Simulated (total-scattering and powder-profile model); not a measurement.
# How far must one measure? G(r) of BBr₃ and the range of Q

BBr₃ in the hexagonal space group P6₃/m, with a = 6.430 Å and c = 6.847 Å. G(r) was computed from the structure for X-rays, with the data cut at Q = 16 and 27 Å⁻¹.

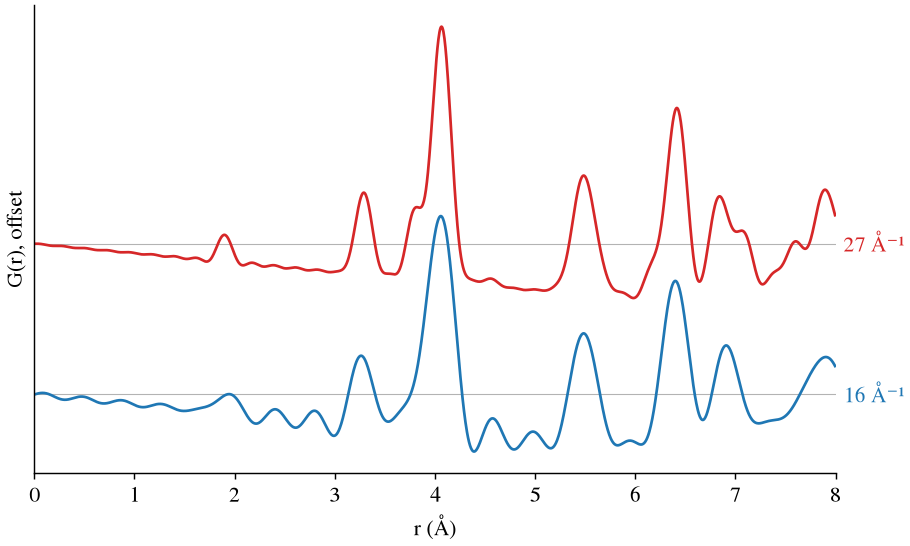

Two distances can be told apart only if they differ by about π/Q_max, which is 0.20 Å at 16 Å⁻¹ and 0.12 Å at 27 Å⁻¹. Thermal motion sets another limit: the pairs at the first distance alone give a peak about 0.13 Å wide, however far the data go. The cut also leaves ripples around every peak, with a period of about 2π/Q_max, 0.39 Å in the lowest curve. They are no distances, though they look like small peaks.
